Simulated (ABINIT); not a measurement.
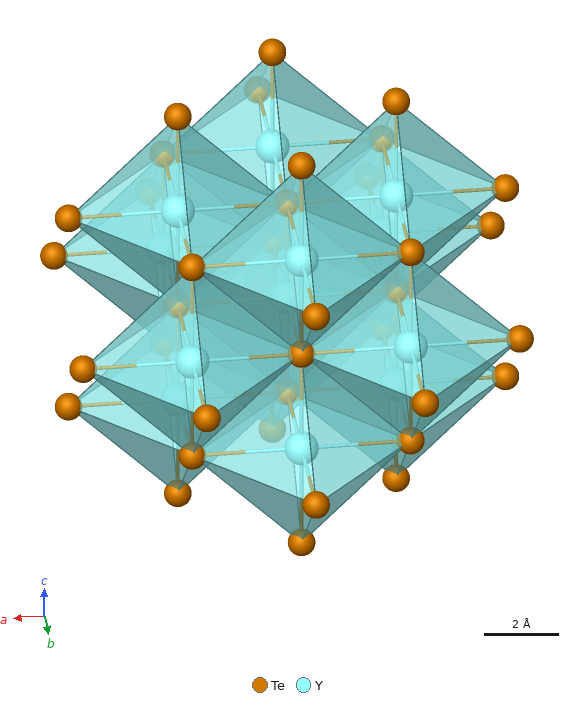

**Figure 1.** The input geometry (polyhedral view of the cell 4 times as large as that of the calculation, set on its symmetry axes, seen at an oblique angle; polyhedra are completed across the faces of the cell). An atom can appear more than once, as a periodic image.

**Phonon bands calculation, with input and output: YTe (part 1 of 4)**

- system: YTe (Fm-3m, 2 atoms in the cell)
- method: Kohn-Sham DFT of a periodic cell, LDA, HGH LDA, no spin polarisation (ABINIT 10.8.3)

The structure derives from an entry of the Crystallography Open Database.

## Input
```
ndtset 4

pp_dirpath "./"
pseudos "Te.hgh, Y.hgh"

acell 7.9700605038 7.9700605038 7.9700605038
rprim
     0.0000000000     0.7071067812     0.7071067812
     0.7071067812     0.0000000000     0.7071067812
     0.7071067812     0.7071067812     0.0000000000
ntypat 2
znucl 52 39
natom 2
typat 1 2
chkprim 0
chksymtnons 0
tolsym 1.0e-6
xred
            0.0            0.0            0.0
            1/2            1/2            1/2

ecut 489.804952 eV
ecutsm 0.5

ngkpt 4 4 4
nshiftk 4
shiftk
     0.5000000000     0.5000000000     0.5000000000
     0.5000000000     0.0000000000     0.0000000000
     0.0000000000     0.5000000000     0.0000000000
     0.0000000000     0.0000000000     0.5000000000

ixc 7

nband 13
occopt 3
tsmear 0.05 eV

nstep 80

prteig 0
prtebands 0
prtwf 0
prtden 0
prtpot 0

kptopt1 1
tolvrs1 1.0e-15
prtwf1 1
tolwfr1 1.0e-14
nbdbuf1 4
nline1 6

rfphon2 1
rfatpol2 1 2
rfdir2 1 1 1
getwfk2 1
kptopt2 2
nqpt2 1
qpt2 0.0 0.0 0.0
tolvrs2 1.0e-10

rfphon3 1
rfatpol3 1 2
rfdir3 1 1 1
getwfk3 1
kptopt3 3
nqpt3 1
qpt3 1/2 0.0 0.0
tolvrs3 1.0e-10

rfphon4 1
rfatpol4 1 2
rfdir4 1 1 1
getwfk4 1
kptopt4 3
nqpt4 1
qpt4 1/2 1/2 0.0
tolvrs4 1.0e-10
```

## File mrgddb.in
```
merged_DDB
YTe
4
runo_DS1_DDB
runo_DS2_DDB
runo_DS3_DDB
runo_DS4_DDB
```

## File anaddb.abi
```
ddb_filepath "merged_DDB"
output_file "anaddb.abo"
outdata_prefix "ana"
asr 2
chneut 0
dipdip 0
dieflag 0
enunit 0
ifcflag 1
brav 1
ngqpt 2 2 2
nqshft 1
q1shft 0.0 0.0 0.0
nqpath 10
ndivsm 6
qpath
     0.0000000000     0.0000000000     0.0000000000
     0.5000000000     0.0000000000     0.5000000000
     0.5000000000     0.2500000000     0.7500000000
     0.3750000000     0.3750000000     0.7500000000
     0.0000000000     0.0000000000     0.0000000000
     0.5000000000     0.5000000000     0.5000000000
     0.6250000000     0.2500000000     0.6250000000
     0.5000000000     0.2500000000     0.7500000000
     0.5000000000     0.5000000000     0.5000000000
     0.3750000000     0.3750000000     0.7500000000
prtdos 2
ng2qpt 20 20 20
dosdeltae 2.0e-5
```

Run on 1 thread of AMD EPYC (Zen 5), 32 GiB of memory available, shared host.

Launch command:
```bash
abinit run.abi > log 2>&1
mrgddb < mrgddb.in > mrgddb.log 2>&1
anaddb anaddb.abi > anaddb.log 2>&1
```

## Output
```
.Version 10.8.3 of ABINIT
 DATASET    1 : space group Fm -3 m (#225); Bravais cF (face-center cubic)
================================================================================
 Values of the parameters that define the memory need for DATASET  1.
     intxc =       0    ionmov =       0      iscf =       7    lmnmax =       7
     lnmax =       7     mgfft =      32  mpssoang =       3    mqgrid =    3001
     natom =       2  nloc_mem =       1    nspden =       1   nspinor =       1
    nsppol =       1      nsym =      48    n1xccc =       0    ntypat =       2
    occopt =       3   xclevel =       1
       mpw =        1322          nfft =       32768          nkpt =          10
================================================================================
================================================================================

 DATASET    2 : space group Fm -3 m (#225); Bravais cF (face-center cubic)
================================================================================
 Values of the parameters that define the memory need for DATASET  2 (RF).
     intxc =       0      iscf =       7    lmnmax =       7     lnmax =       7
     mgfft =      32  mpssoang =       3    mqgrid =    3001     natom =       2
  nloc_mem =       1    nspden =       1   nspinor =       1    nsppol =       1
      nsym =      48    n1xccc =       0    ntypat =       2    occopt =       3
   xclevel =       1
      nfft =       32768          nkpt =         128
================================================================================
================================================================================

 DATASET    3 : space group Fm -3 m (#225); Bravais cF (face-center cubic)
================================================================================
 Values of the parameters that define the memory need for DATASET  3 (RF).
     intxc =       0      iscf =       7    lmnmax =       7     lnmax =       7
     mgfft =      32  mpssoang =       3    mqgrid =    3001     natom =       2
  nloc_mem =       1    nspden =       1   nspinor =       1    nsppol =       1
      nsym =      48    n1xccc =       0    ntypat =       2    occopt =       3
   xclevel =       1
      nfft =       32768          nkpt =         256
================================================================================
================================================================================

 DATASET    4 : space group Fm -3 m (#225); Bravais cF (face-center cubic)
================================================================================
 Values of the parameters that define the memory need for DATASET  4 (RF).
     intxc =       0      iscf =       7    lmnmax =       7     lnmax =       7
     mgfft =      32  mpssoang =       3    mqgrid =    3001     natom =       2
  nloc_mem =       1    nspden =       1   nspinor =       1    nsppol =       1
      nsym =      48    n1xccc =       0    ntypat =       2    occopt =       3
   xclevel =       1
      nfft =       32768          nkpt =         256
================================================================================
================================================================================

--------------------------------------------------------------------------------
------------- Echo of variables that govern the present computation ------------
--------------------------------------------------------------------------------
 -outvars: echo values of preprocessed input variables --------
            acell      7.9700605038E+00  7.9700605038E+00  7.9700605038E+00 Bohr
              amu      1.27600000E+02  8.89058500E+01
          chkprim           0
      chksymtnons           0
             ecut      1.80000000E+01 Hartree
           ecutsm      5.00000000E-01 Hartree
           getwfk1          0
           getwfk2          1
           getwfk3          1
           getwfk4          1
              ixc           7
           jdtset        1    2    3    4
                       outvar_i_n : Printing only first  50 k-points.
           kptopt1          1
           kptopt2          2
           kptopt3          3
           kptopt4          3
         kptrlatt        4   -4    4     -4    4    4     -4   -4    4
          kptrlen      4.50854706E+01
            natom           2
            nband1         13
            nband2         13
            nband3         13
            nband4         13
           nbdbuf1          4
           nbdbuf2          2
           nbdbuf3          2
           nbdbuf4          2
           ndtset           4
            ngfft          32      32      32
             nkpt1         10
             nkpt2        128
             nkpt3        256
             nkpt4        256
            nline1          6
            nline2          4
            nline3          4
            nline4          4
             nqpt1          0
             nqpt2          1
             nqpt3          1
             nqpt4          1
            nstep          80
             nsym          48
           ntypat           2
                       prtocc : prtvol=0, do not print more k-points.
                       prtocc : prtvol=0, do not print more k-points.
                       prtocc : prtvol=0, do not print more k-points.
           occopt           3
        optdriver1          0
        optdriver2          1
        optdriver3          1
        optdriver4          1
           prtden           0
        prtebands           0
           prteig           0
            prtwf1          1
            prtwf2          0
            prtwf3          0
            prtwf4          0
              qpt1     0.00000000E+00  0.00000000E+00  0.00000000E+00
              qpt2     0.00000000E+00  0.00000000E+00  0.00000000E+00
              qpt3     5.00000000E-01  0.00000000E+00  0.00000000E+00
              qpt4     5.00000000E-01  5.00000000E-01  0.00000000E+00
           rfphon1          0
           rfphon2          1
           rfphon3          1
           rfphon4          1
            rprim      0.0000000000E+00  7.0710678120E-01  7.0710678120E-01
                       7.0710678120E-01  0.0000000000E+00  7.0710678120E-01
                       7.0710678120E-01  7.0710678120E-01  0.0000000000E+00
           shiftk      5.00000000E-01  5.00000000E-01  5.00000000E-01
          spgroup         225
           tolsym      1.00000000E-06
           tolvrs1     1.00000000E-15
           tolvrs2     1.00000000E-10
           tolvrs3     1.00000000E-10
           tolvrs4     1.00000000E-10
           tolwfr1     1.00000000E-14
           tolwfr2     0.00000000E+00
           tolwfr3     0.00000000E+00
           tolwfr4     0.00000000E+00
           tsmear      1.83746611E-03 Hartree
            typat      1  2
                       outvars : Printing only first  50 k-points.
           xangst      0.0000000000E+00  0.0000000000E+00  0.0000000000E+00
                       2.9822754480E+00  2.9822754480E+00  2.9822754480E+00
            xcart      0.0000000000E+00  0.0000000000E+00  0.0000000000E+00
                       5.6356838288E+00  5.6356838288E+00  5.6356838288E+00
             xred      0.0000000000E+00  0.0000000000E+00  0.0000000000E+00
                       5.0000000000E-01  5.0000000000E-01  5.0000000000E-01
            znucl       52.00000   39.00000

================================================================================

 chkinp: Checking input parameters for consistency, jdtset=   1.

 chkinp: Checking input parameters for consistency, jdtset=   2.

 chkinp: Checking input parameters for consistency, jdtset=   3.

 chkinp: Checking input parameters for consistency, jdtset=   4.

================================================================================
== DATASET  1 ==================================================================

--- !DatasetInfo
iteration_state: {dtset: 1, }
dimensions: {natom: 2, nkpt: 10, mband: 13, nsppol: 1, nspinor: 1, nspden: 1, mpw: 1322, }
cutoff_energies: {ecut:  18.0, pawecutdg:  -1.0, }
electrons: {nelect:   9.00000000E+00, charge:   0.00000000E+00, occopt:   3.00000000E+00, tsmear:   1.83746611E-03, }
meta: {optdriver: 0, ionmov: 0, optcell: 0, iscf: 7, paral_kgb: 0, }
...

 Exchange-correlation functional for the present dataset will be:
  LDA: Perdew-Wang 92 LSD fit to Ceperley-Alder data - ixc=7
  J.P.Perdew and Y.Wang, PRB 45, 13244 (1992)

 Real(R)+Recip(G) space primitive vectors, cartesian coordinates (Bohr,Bohr^-1):
 R(1)=  0.0000000  5.6356838  5.6356838  G(1)= -0.0887204  0.0887204  0.0887204
 R(2)=  5.6356838  0.0000000  5.6356838  G(2)=  0.0887204 -0.0887204  0.0887204
 R(3)=  5.6356838  5.6356838  0.0000000  G(3)=  0.0887204  0.0887204 -0.0887204
 Unit cell volume ucvol=  3.5798914E+02 bohr^3
 Angles (23,13,12)=  6.00000000E+01  6.00000000E+01  6.00000000E+01 degrees

 getcut: wavevector=  0.0000  0.0000  0.0000  ngfft=  32  32  32
         ecut(hartree)=     18.000   => boxcut(ratio)=   2.10226

--- Pseudopotential description ------------------------------------------------
- pspini: atom type   1  psp file is ./Te.hgh
  52.00000   6.00000     10605                znucl, zion, pspdat
    3    1    2    0      2001   0.00000      pspcod,pspxc,lmax,lloc,mmax,r2well

 pspatm : COMMENT -
  the projectors are not normalized,
  so that the KB energies are not consistent with
  definition in PRB44, 8503 (1991).
  However, this does not influence the results obtained hereafter.

- pspini: atom type   2  psp file is ./Y.hgh
  39.00000   3.00000     10605                znucl, zion, pspdat
    3    1    2    0      2001   0.00000      pspcod,pspxc,lmax,lloc,mmax,r2well

 pspatm : COMMENT -
  the projectors are not normalized,
  so that the KB energies are not consistent with
  definition in PRB44, 8503 (1991).
  However, this does not influence the results obtained hereafter.

   4.67013267E+02                                ecore*ucvol(ha*bohr**3)
--------------------------------------------------------------------------------

================================================================================

--- !BeginCycle
iteration_state: {dtset: 1, }
solver: {iscf: 7, nstep: 80, nline: 6, wfoptalg: 0, }
tolerances: {tolwfr: 1.00E-14, tolvrs: 1.00E-15, }
...

     iter   Etot(hartree)      deltaE(h)  residm     vres2
 ETOT  1  -9.9416035786777    -9.942E+00 8.480E-03 6.219E+00
 ETOT  2  -9.9501233211362    -8.520E-03 8.372E-08 2.458E-01
 ETOT  3  -9.9501717567514    -4.844E-05 1.315E-06 4.085E-03
 ETOT  4  -9.9501724937641    -7.370E-07 1.848E-08 2.617E-04
 ETOT  5  -9.9501725369705    -4.321E-08 2.072E-09 1.886E-06
 ETOT  6  -9.9501725373136    -3.431E-10 1.722E-11 5.866E-09
 ETOT  7  -9.9501725373148    -1.201E-12 6.249E-14 6.051E-11
 ETOT  8  -9.9501725373149    -3.730E-14 3.731E-15 9.024E-13
 ETOT  9  -9.9501725373150    -1.368E-13 3.689E-15 1.965E-14
 ETOT 10  -9.9501725373148     1.741E-13 3.687E-15 5.605E-17

 At SCF step   10  max residual=  3.69E-15 < tolwfr=  1.00E-14 AND vres2   =  5.60E-17 < tolvrs=  1.00E-15 =>converged.

 Cartesian components of stress tensor (hartree/bohr^3)
  sigma(1 1)= -2.06668506E-06  sigma(3 2)=  0.00000000E+00
  sigma(2 2)= -2.06668506E-06  sigma(3 1)=  0.00000000E+00
  sigma(3 3)= -2.06668506E-06  sigma(2 1)=  0.00000000E+00

--- !ResultsGS
iteration_state: {dtset: 1, }
comment   : Summary of ground state results
lattice_vectors:
- [  0.0000000,   5.6356838,   5.6356838, ]
- [  5.6356838,   0.0000000,   5.6356838, ]
- [  5.6356838,   5.6356838,   0.0000000, ]
lattice_lengths: [   7.97006,    7.97006,    7.97006, ]
lattice_angles: [ 60.000,  60.000,  60.000, ] # degrees, (23, 13, 12)
lattice_volume:   3.5798914E+02
convergence: {deltae:  1.741E-13, res2:  5.605E-17, residm:  3.687E-15, diffor: null, }
etotal    :  -9.95017254E+00
entropy   :   0.00000000E+00
fermie    :   1.63048239E-01
cartesian_stress_tensor: # hartree/bohr^3
- [ -2.06668506E-06,   0.00000000E+00,   0.00000000E+00, ]
- [  0.00000000E+00,  -2.06668506E-06,   0.00000000E+00, ]
- [  0.00000000E+00,   0.00000000E+00,  -2.06668506E-06, ]
pressure_GPa:   6.0804E-02
xred      :
- [  0.0000E+00,   0.0000E+00,   0.0000E+00, Te]
- [  5.0000E-01,   5.0000E-01,   5.0000E-01,  Y]
cartesian_forces: # hartree/bohr
- [ -0.00000000E+00,  -0.00000000E+00,  -0.00000000E+00, ]
- [ -0.00000000E+00,  -0.00000000E+00,  -0.00000000E+00, ]
force_length_stats: {min:   0.00000000E+00, max:   0.00000000E+00, mean:   0.00000000E+00, }
...

 Integrated electronic density in atomic spheres:
 ------------------------------------------------
 Atom  Sphere_radius  Integrated_density
    1        2.00000          2.21456882
    2        2.00000          0.54759161
================================================================================

 ----iterations are completed or convergence reached----
```

Run time: the ABINIT run behind this took 4.2 min of wall time on one thread of AMD EPYC 9R45 (Zen 5). The machine was shared with other jobs.
